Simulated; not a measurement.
**The vacancy V_N in GaN (F-43m) at charge −1**

One charge state (−1) of a vacancy in GaN (F-43m), run in a cell of 54 host atoms with 1 N taken out.

Method: plane-wave PAW DFT, r2SCAN; relaxation and single points of a defect supercell at fixed charge in a uniform background.

## 1. Starting point

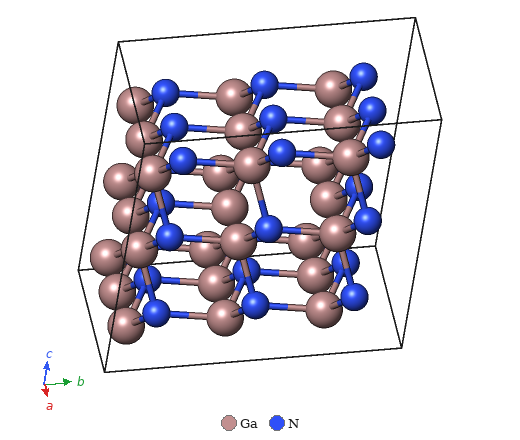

The cell as given, slightly off an axis (gallium pink, nitrogen blue).

The cell holds 53 atoms: 27 Ga and 26 N. Its edges and angles: a = 9.685 Å, b = 9.685 Å, c = 9.685 Å, α = 60.0°, β = 60.0°, γ = 60.0°. It derives from GaN (space group F-43m). Nearest the centre at fractional (0.417, 0.417, 0.417): Ga28 at 1.98 Å, Ga32 at 1.98 Å, Ga44 at 1.98 Å, Ga27 at 1.98 Å, N45 at 3.23 Å, N33 at 3.23 Å, N16 at 3.23 Å, N39 at 3.23 Å. The cell carries charge −1.

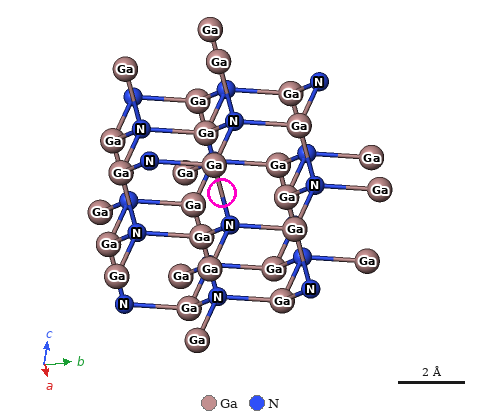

The atoms within 5 Å of the centre. A ring marks the centre wherever it is empty.

Coordinates:

```xyz
53
Lattice="0.0000 6.8485 6.8485 6.8485 0.0000 6.8485 6.8485 6.8485 0.0000" Properties=species:S:1:pos:R:3 pbc="T T T"
Ga    0.0000    0.0000    0.0000
N     1.1414    1.1414    1.1414
Ga    2.2828    2.2828    0.0000
N     3.4243    3.4243    1.1414
Ga    4.5657    4.5657    0.0000
N     5.7071    5.7071    1.1414
Ga    2.2828    0.0000    2.2828
N     3.4243    1.1414    3.4243
Ga    4.5657    2.2828    2.2828
N     5.7071    3.4243    3.4243
Ga    6.8485    4.5657    2.2828
N     7.9899    5.7071    3.4243
Ga    4.5657    0.0000    4.5657
N     5.7071    1.1414    5.7071
Ga    6.8485    2.2828    4.5657
N     7.9899    3.4243    5.7071
Ga    9.1313    4.5657    4.5657
N    10.2728    5.7071    5.7071
Ga    0.0000    2.2828    2.2828
N     1.1414    3.4243    3.4243
Ga    2.2828    4.5657    2.2828
N     3.4243    5.7071    3.4243
Ga    4.5657    6.8485    2.2828
N     5.7071    7.9899    3.4243
Ga    2.2828    2.2828    4.5657
N     3.4243    3.4243    5.7071
Ga    4.5657    4.5657    4.5657
Ga    6.8485    6.8485    4.5657
N     7.9899    7.9899    5.7071
Ga    4.5657    2.2828    6.8485
N     5.7071    3.4243    7.9899
Ga    6.8485    4.5657    6.8485
N     7.9899    5.7071    7.9899
Ga    9.1313    6.8485    6.8485
N    10.2728    7.9899    7.9899
Ga    0.0000    4.5657    4.5657
N     1.1414    5.7071    5.7071
Ga    2.2828    6.8485    4.5657
N     3.4243    7.9899    5.7071
Ga    4.5657    9.1313    4.5657
N     5.7071   10.2728    5.7071
Ga    2.2828    4.5657    6.8485
N     3.4243    5.7071    7.9899
Ga    4.5657    6.8485    6.8485
N     5.7071    7.9899    7.9899
Ga    6.8485    9.1313    6.8485
N     7.9899   10.2728    7.9899
Ga    4.5657    4.5657    9.1313
N     5.7071    5.7071   10.2728
Ga    6.8485    6.8485    9.1313
N     7.9899    7.9899   10.2728
Ga    9.1313    9.1313    9.1313
N    10.2728   10.2728   10.2728
```

Known beforehand: the electronic dielectric constant, 6.00, and the static one, 10.56, computed on the host (DFPT, PBEsol, on the r2SCAN cell), and a cell off the functional's own equilibrium shifts the ionic part.

The relaxed host is scaled by +1.5 % along all axes; the dielectric constants are those of the unstrained host.

The cell's shortest repeat is 9.7 Å.

## 2. Relaxation, r2SCAN

Random displacements of about 0.05 Å break the site symmetry at the start, so that the relaxation can reach a distorted minimum if there is one. Forces are taken on a 2×2×2 shifted mesh. The cell holds 1 electron more than the neutral one, with a uniform background that keeps it neutral on the whole.

qm1.relax/input.yaml

```yaml
crystal:
  lattice:
    - [0.0, 2.2828334, 2.2828334]
    - [2.2828334, 0.0, 2.2828334]
    - [2.2828334, 2.2828334, 0.0]
  atoms:
    - { symbol: Ga, position: [0.0, 0.0, 0.0] }
    - { symbol: "N", position: [0.25, 0.25, 0.25] }
  supercell: [3, 3, 3]
  defects: [{ vacancy: 27 }]
total_charge: -1
basis:
  ecutwfc: 500
  xc_grid: 2
hamiltonian:
  xc: r2scan
  pseudopotentials: { kind: paw, paw: { folder: soft_1 } }
kpoints:
  mp_grid: { grid: [2, 2, 2], shift: [0.5, 0.5, 0.5] }
scf:
  occupations: { method: fixed }
  max_iter: 60
output:
  forces: true
  charged_corrections: { epsilon: 6.0, static_epsilon: 10.56 }
relax:
  f_tol: 0.02
  max_steps: 80
  random_displacement: { amplitude: 0.05, seed: 332 }
checkpoint:
  write: "../qm1.relax.run"
  compress: false
  write_wavefunctions: true
  write_every: 100000
```

Run with:

```console
$ dft run input.yaml --threads 4 --pin off --max-ram 15073MiB --backend cpu --events-out ev --progress --plain --runs-dir out
```

Numbers of over 12 decimals in the logs are rounded to 6 here.

Log:

```text
[... repeated set-up lines and file paths are left out, and long positions are rounded to six places ...]
Engine: dft, aarch64-unknown-linux-gnu
Pseudopotentials: kind: paw
Pseudopotential: Ga, paw, valence charge 13, recommended cutoff 500 eV (meta_gga), soft_1/Ga.paw
Pseudopotential: N, paw, valence charge 5, recommended cutoff 500 eV (meta_gga), soft_1/N.paw
Functional definition: r2SCAN
  parameter k0 = 0.174
  parameter k1 = 0.065
  parameter a1 = 4.9479
  exchange = r2scan_x(k0 = k0, k1 = k1, a1 = a1)
  correlation = r2scan_c
Crystal: 53 atoms, lattice volume = 642.416 Å³
Basis set: ecut = 500 eV, 16361 PW (Γ), exchange–correlation on 144×144×144 points (8 copies of the dense FFT grid, shifted against one another)
Bands: 294, of which v1, the nominal top of the filled ones, is band 241 counted from 1 (240 counted from 0)
Symmetry: 1 space group operations
k-points: 4 of 8 (time reversal used)
Non-local potential: Ga, projectors of the file, l = 0: 2, l = 1: 2, l = 2: 3, l = 3: 1
Non-local potential: N, projectors of the file, l = 0: 2, l = 1: 2, l = 2: 1
PAW form: soft (Blöchl's): semilocal exchange-correlation on the pseudo side does not see the compensation charge
PAW frozen core: Ga, regenerated for the run's functional (the file was generated under x = pbe(κ = 0.804, μ = 0.219515), c = pbe(β = 0.066725))
PAW frozen core: N, regenerated for the run's functional (the file was generated under x = pbe(κ = 0.804, μ = 0.219515), c = pbe(β = 0.066725))
PAW one-centre angular grid: Ga, 590 points (default); XC on 160 Gauss nodes
PAW one-centre angular grid: N, 302 points (default); XC on 160 Gauss nodes
Initial density: superposition of atomic densities (chi_scale 0.1, normalization cell, long waves kept (reshape's long-wave potential 0.22 eV rms))
Initial wavefunctions: pseudopotential atomic-orbital guess
Functional: x = r2scan, c = r2scan; τ floored in thin density (d = 2e-4 eV/Å³)
SCF iter   1: F=—  HF=-112369.231790 eV  |F-HF|=—  |Δ(HF+E_count)|=         —  Δρ=1.00e-1  dr2=5.54e1  dr2_τ=6.47e0  ethr=3.10e-3  ⟨swp⟩=4.0  Hψ=3088  notcnv=0  defer=192
preconditioner: auto → Resta (q_TF=auto, 2.601 Å⁻¹)  ε∞=4.5  [insulator: Δε(μ)=0.361 eV  Ē_g=17.230 eV  n_scr=180 (ndim 8)  ℏωp=32.2 eV  f_vac=0.000  ε∞_Penn≈4.5]
SCF iter   2: F=—  HF=-112359.046209 eV  |F-HF|=—  |Δ(HF+E_count)|=    1.02e1  Δρ=4.67e-2  dr2=7.97e0  dr2_τ=8.96e-1  ethr=3.10e-3  ⟨swp⟩=2.0  Hψ=2274  notcnv=0  defer=196
SCF iter   3: F=—  HF=-112360.085304 eV  |F-HF|=—  |Δ(HF+E_count)|=    1.04e0  Δρ=1.66e-2  dr2=1.37e0  dr2_τ=1.01e-1  ethr=1.65e-3  ⟨swp⟩=2.0  Hψ=998  notcnv=0  defer=203
SCF iter   4: F=—  HF=-112360.054479 eV  |F-HF|=—  |Δ(HF+E_count)|=   3.08e-2  Δρ=2.94e-3  dr2=5.06e-2  dr2_τ=2.77e-3  ethr=2.84e-4  ⟨swp⟩=2.0  Hψ=1413  notcnv=0  defer=204
SCF iter   5: F=—  HF=-112360.077913 eV  |F-HF|=—  |Δ(HF+E_count)|=   2.34e-2  Δρ=2.25e-3  dr2=1.78e-2  dr2_τ=6.15e-4  ethr=1.05e-5  ⟨swp⟩=2.5  Hψ=1957  notcnv=0  defer=204
SCF iter   6: F=—  HF=-112360.070902 eV  |F-HF|=—  |Δ(HF+E_count)|=   7.01e-3  Δρ=2.86e-4  dr2=5.92e-4  dr2_τ=1.81e-5  ethr=3.69e-6  ⟨swp⟩=2.0  Hψ=1958  notcnv=0  defer=204
SCF iter   7: F=—  HF=-112360.071003 eV  |F-HF|=—  |Δ(HF+E_count)|=   1.01e-4  Δρ=1.09e-4  dr2=6.39e-5  dr2_τ=8.31e-6  ethr=1.23e-7  ⟨swp⟩=2.0  Hψ=1995  notcnv=0  defer=197
SCF iter   8: F=—  HF=-112360.071038 eV  |F-HF|=—  |Δ(HF+E_count)|=   3.51e-5  Δρ=5.91e-5  dr2=1.98e-5  dr2_τ=2.65e-6  ethr=2.07e-9  ⟨swp⟩=4.0  Hψ=3980  notcnv=0
SCF iter   9: F=-112360.071041 eV  HF=-112360.071041 eV  |F-HF|=1.45e-7  |Δ(HF+E_count)|=   2.80e-6  Δρ=1.41e-5  dr2=1.36e-6  dr2_τ=6.15e-8  ethr=2.07e-9  ⟨swp⟩=4.0  Hψ=3379  notcnv=0
SCF 1 converged in 9 iterations: F = -112360.071041 eV  dr2 = 1.36e-6
  greatest PAW one-centre occupation: 0.994 electrons in one spin orbital (limit 2), on the Ga atom at site 20 (counted from 0), in its partial waves of l = 2
relax step   1: F+E_penalty+E_count = -112360.07104107 eV  Δ(F+E_penalty+E_count) = +0.000e0 eV  max|allowed force component| = 1.059e0 eV/Å  Δτ_max = 0.0000 Å  (9 SCF iters, dr2 threshold 1.00e-5 eV, accepted)
[... the SCF cycles and remarks between the steps are left out from here to the last step ...]
relax step   2: F+E_penalty+E_count = -112360.87143874 eV  Δ(F+E_penalty+E_count) = -8.004e-1 eV  max|allowed force component| = 6.637e-1 eV/Å  Δτ_max = 0.0967 Å  (6 SCF iters, dr2 threshold 7.00e-5 eV, accepted)
relax step   3: F+E_penalty+E_count = -112361.13764743 eV  Δ(F+E_penalty+E_count) = -2.662e-1 eV  max|allowed force component| = 9.490e-2 eV/Å  Δτ_max = 0.0375 Å  (6 SCF iters, dr2 threshold 2.75e-5 eV, accepted)
relax step   4: F+E_penalty+E_count = -112361.13958960 eV  Δ(F+E_penalty+E_count) = -1.942e-3 eV  max|allowed force component| = 2.561e-2 eV/Å  Δτ_max = 0.0099 Å  (6 SCF iters, dr2 threshold 5.63e-7 eV, accepted)
SCF iter   1: F=—  HF=-112361.139536 eV  |F-HF|=—  |Δ(HF+E_count)|=         —  Δρ=3.26e-4  dr2=4.40e-4  dr2_τ=4.31e-4  ethr=5.51e-7  ⟨swp⟩=4.0  Hψ=2680  notcnv=0  defer=204
SCF iter   2: F=—  HF=-112361.139840 eV  |F-HF|=—  |Δ(HF+E_count)|=   3.05e-4  Δρ=1.61e-4  dr2=5.66e-5  dr2_τ=1.57e-6  ethr=9.13e-8  ⟨swp⟩=2.0  Hψ=1962  notcnv=0  defer=194
SCF iter   3: F=—  HF=-112361.139832 eV  |F-HF|=—  |Δ(HF+E_count)|=   8.56e-6  Δρ=4.62e-5  dr2=9.12e-6  dr2_τ=6.14e-7  ethr=1.17e-8  ⟨swp⟩=2.0  Hψ=1858  notcnv=0  defer=190
SCF iter   4: F=—  HF=-112361.139835 eV  |F-HF|=—  |Δ(HF+E_count)|=   3.59e-6  Δρ=1.49e-5  dr2=1.50e-6  dr2_τ=1.31e-7  ethr=1.89e-9  ⟨swp⟩=2.0  Hψ=1894  notcnv=0  defer=190
SCF iter   5: F=—  HF=-112361.139836 eV  |F-HF|=—  |Δ(HF+E_count)|=   3.52e-7  Δρ=6.71e-6  dr2=2.78e-7  dr2_τ=1.46e-8  ethr=3.12e-10  ⟨swp⟩=2.0  Hψ=1948  notcnv=0  defer=190
SCF iter   6: F=-112361.139836 eV  HF=-112361.139836 eV  |F-HF|=1.66e-8  |Δ(HF+E_count)|=   1.78e-8  Δρ=1.91e-6  dr2=2.55e-8  dr2_τ=2.06e-9  ethr=2.07e-11  ⟨swp⟩=4.0  Hψ=3912  notcnv=0
SCF 5 converged in 6 iterations: F = -112361.139836 eV  dr2 = 2.55e-8
relax step   5: F+E_penalty+E_count = -112361.13983570 eV  Δ(F+E_penalty+E_count) = -2.461e-4 eV  max|allowed force component| = 1.491e-2 eV/Å  Δτ_max = 0.0047 Å  (6 SCF iters, accepted)
NSCF: frozen V_eff on 4 k-points
the band table was solved once a step of the walk had ended and its energy, with any forces and stress, was formed, with the checks that follow a solve (4701 applications of the Hamiltonian). They found nothing against the state; [...]
iter 1 solved again at ethr=5.31e-12 eV; its pass at ethr=3.10e-3 eV (dr2=2.56e-8 eV) is discarded
SCF iter   1: F=—  HF=-112361.139836 eV  |F-HF|=—  |Δ(HF+E_count)|=         —  Δρ=1.91e-6  dr2=2.55e-8  dr2_τ=2.06e-9  ethr=5.31e-12  ⟨swp⟩=2.0  Hψ=4240  notcnv=0
SCF iter   2: F=-112361.139836 eV  HF=-112361.139836 eV  |F-HF|=3.35e-9  |Δ(HF+E_count)|=   1.51e-9  Δρ=9.37e-7  dr2=6.53e-9  dr2_τ=3.39e-10  ethr=5.29e-12  ⟨swp⟩=4.0  Hψ=3180  notcnv=0
SCF 6 converged in 2 iterations: F = -112361.139836 eV  dr2 = 6.53e-9
NSCF: frozen V_eff on 4 k-points
the band table was solved once a step of the walk had ended and its energy, with any forces and stress, was formed, with the checks that follow a solve (3559 applications of the Hamiltonian). They found nothing against the state; [...]
SCF converged after 2 iterations
Free energy (F): -112361.139836 eV
Harris-Foulkes:  -112361.139836 eV  (|F-HF|=3.35e-9)
Internal energy: -112361.139836 eV  (E = F + TS)
E sigma→0 (E₀):  -112361.139836 eV
Fermi energy:    11.211801 eV
--- Per-component energies (eV) ---
  E_band       = -759.651388
  E_kinetic    = 6326.095666
  E_local      = -39147.257397  (includes V_loc(G=0)·N_el)
  E_nonlocal   = -1478.134880
  E_hartree    = 24587.564284
  E_xc         = -3061.948746
  E_vxc        = -3689.010341  (∫ρ·V_xc dr)
  E_paw        = -57666.289442  (= ΣΔE_a)
  E_vpaw       = -12148.868995  (= ΣTr[D̂ρ^β])
  E_aug_tail   = -0.000049  (compensation charges beyond the density's cutoff)
  E_vtau       = 202.395840  (kinetic-family band-sum trace: ∫τ·v_τ [+ j·A + Jᵃ·Aᵃ] dr)
  E_ewald      = -41902.767823
  E_core_change = -18.401449  (= ΣΔE_core)
  E_smearing   = -0.000000  (= −TS)
  E_closure    = 0.000000  (closes the sum)
  E_deformation_potential = -17.126226  (in the stress; not in F)
  Σ components = -112361.139836   (vs F -112361.139836, Δ=0.00e0)
--- Forces (eV/Å), atoms counted from 1 ---
  atom   1  Ga     0.00188749     0.00080662     0.00111644
  atom   2  N     -0.00322701     0.00023229    -0.00134482
  [... 7 atoms left out ...]
  atom  10  N     -0.00092049    -0.00833788    -0.00772282
  [... 1 atom left out ...]
  atom  12  N     -0.00108576    -0.00161104     0.00597640
  [... 3 atoms left out ...]
  atom  16  N     -0.00257337     0.00719644    -0.00074938
  [... 7 atoms left out ...]
  atom  24  N      0.00286248     0.00328368    -0.00538145
  [... 2 atoms left out ...]
  atom  27  Ga     0.01490356     0.00126870     0.00087449
  atom  28  Ga    -0.00839285     0.00267899    -0.00699225
  atom  29  N      0.00230147    -0.00482927     0.00143020
  [... 1 atom left out ...]
  atom  31  N      0.00290632     0.00087856     0.00157896
  atom  32  Ga    -0.00541350    -0.00890005     0.00598694
  [... 11 atoms left out ...]
  atom  44  Ga     0.00672607     0.00100702     0.00213102
  [... 9 atoms left out ...]
  max |Σ_I F_I| component: 3.42e-3 eV/Å
--- Charged-cell corrections in eV (Makov–Payne, q = -1.000 e, ε = 10.560) ---
  F (periodic)     = -112361.139836  (uncorrected; the corrections below are reported, never added to it)
  E_corr1          = +0.228223  (monopole, q²α_M/2εL)
  F Makov-Payne    = -112360.911613  (F + E_corr1; no measured alignment; for a localised charge, not one spread in a band: unchecked)
  no potential alignment in this run, which stands beside a crystal: run the host's input off dft write-host-input, and read the two finished runs by dft place-levels (neither reads a slab, a wire or a sheet, whose cell leaves a vacuum)
--- Band table (eV) ---
  k-point 0: bands = ["-7.6528", "-7.2416", "-7.0871", "-7.0838", [... 286 left out ...] "17.6751", "17.8891", "18.2529", "18.3561"]
  k-point 1: bands = ["-7.4914", "-7.3470", "-7.2248", "-7.1430", [... 286 left out ...] "17.3878", "17.8790", "17.9146", "18.0228"]
  [... further k-points left out ...]
--- Relaxed structure (5 steps of the walk, 5 accepted, 0 SCFs on fresh bases) ---
  F+E_penalty+E_count = -112361.13983570 eV   max|allowed force component| = 1.491e-2 eV/Å
  atoms:
    - { symbol: Ga, position: [0.000589, 0.000438, 1.9051730381966568e-5] }
    - { symbol: N, position: [0.083902, 0.083866, 0.083452] }
    [... 7 atoms left out ...]
    - { symbol: N, position: [0.085524, 0.416938, 0.416538] }
    [... 1 atom left out ...]
    - { symbol: N, position: [0.081270, 0.417443, 0.751429] }
    [... 3 atoms left out ...]
    - { symbol: N, position: [0.081292, 0.751826, 0.417029] }
    [... 7 atoms left out ...]
    - { symbol: N, position: [0.416993, 0.082568, 0.750890] }
    [... 2 atoms left out ...]
    - { symbol: Ga, position: [0.339073, 0.336135, 0.335830] }
    - { symbol: Ga, position: [0.334293, 0.336361, 0.657810] }
    - { symbol: N, position: [0.416622, 0.416633, 0.749577] }
    [... 1 atom left out ...]
    - { symbol: N, position: [0.416980, 0.751320, 0.082125] }
    - { symbol: Ga, position: [0.334379, 0.658091, 0.335986] }
    [... 11 atoms left out ...]
    - { symbol: Ga, position: [0.658092, 0.334157, 0.333702] }
    [... 9 atoms left out ...]
```

Elapsed: 4.3 min, on 4 threads of Arm Neoverse V2, shared host; peak memory 5.3 GiB.

The steps of the relaxation:

| step | energy less that of the first step (eV) | largest force component (eV/Å) |
| --- | --- | --- |
| 1 | 0.0000 | 1.0585 |
| 2 | -0.8004 | 0.6637 |
| 3 | -1.0666 | 0.0949 |
| 4 | -1.0685 | 0.0256 |
| 5 | -1.0688 | 0.0149 |

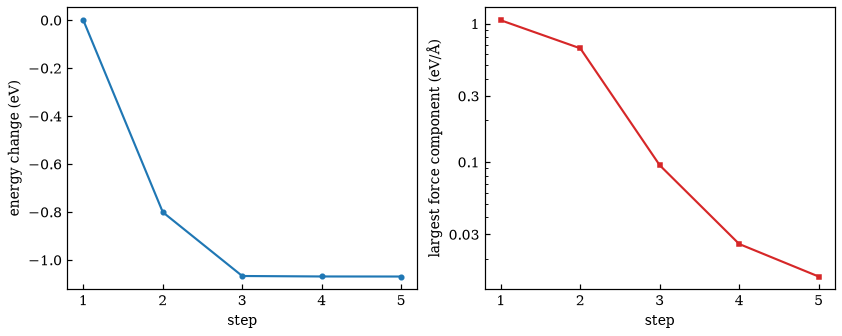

Energy and largest force along the relaxation.

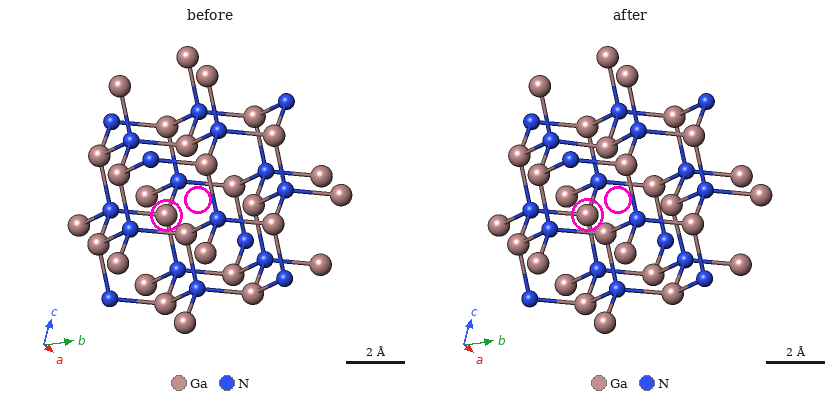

Before and after: the atoms that start within 5 Å of the centre. Ga27, which moves most, is ringed if it is among them. A ring with no atom in it marks the empty centre.

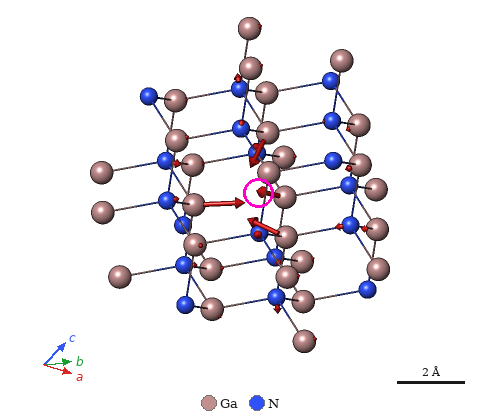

Displacements in the relaxation from the typed sites near the centre, exaggerated, the mean shift taken out; the longest in the cell stands for 0.09 Å. A ring marks the centre wherever it is empty.

The atoms that moved most (Å, from the sites as typed, ahead of the random displacement, the mean shift of all atoms taken out):

| atom | dx | dy | dz | length |
| --- | --- | --- | --- | --- |
| Ga27 | 0.037 | 0.056 | 0.056 | 0.087 |
| Ga44 | 0.009 | -0.056 | -0.056 | 0.080 |
| Ga32 | -0.040 | 0.025 | -0.054 | 0.072 |
| Ga28 | -0.039 | -0.054 | 0.024 | 0.071 |
| N12 | 0.016 | -0.004 | -0.012 | 0.020 |
| N16 | 0.016 | -0.012 | -0.004 | 0.020 |
| N10 | 0.002 | 0.014 | 0.014 | 0.020 |
| N43 | -0.012 | -0.005 | 0.014 | 0.019 |

The largest force component ends at 0.0149 eV/Å, within the tolerance of 0.02 eV/Å. The energy fell by 1.07 eV, counted from the randomly displaced start.

Neighbours of the ideal centre at the end:

| atom | distance (Å) |
| --- | --- |
| Ga27 | 1.890 |
| Ga28 | 1.907 |
| Ga32 | 1.909 |
| Ga44 | 1.910 |
| N10 | 3.207 |
| N45 | 3.216 |
| N22 | 3.219 |
| N26 | 3.220 |
| N29 | 3.224 |
| N33 | 3.226 |
| N24 | 3.236 |
| N31 | 3.241 |
| N12 | 3.245 |
| N39 | 3.247 |
| N16 | 3.247 |
| N43 | 3.249 |

[end of part 1 of 2]

[Logs are printed without paths, hosts, clocks, repeated set-up lines and the standing remarks that a program may print on its own settings, such as how far it seeks lower states.]

[Hosts, paths, dates, database ids (printed as entryN), source tags and the programs' standing remarks are cut or masked in the printed files.]

[A defect's name tells the site on which it was built; relaxed atoms can leave that site.]

[For some hosts the program warned that the k-mesh of the response run may be too coarse for force constants and the static dielectric constant; such warnings are not shown here.]
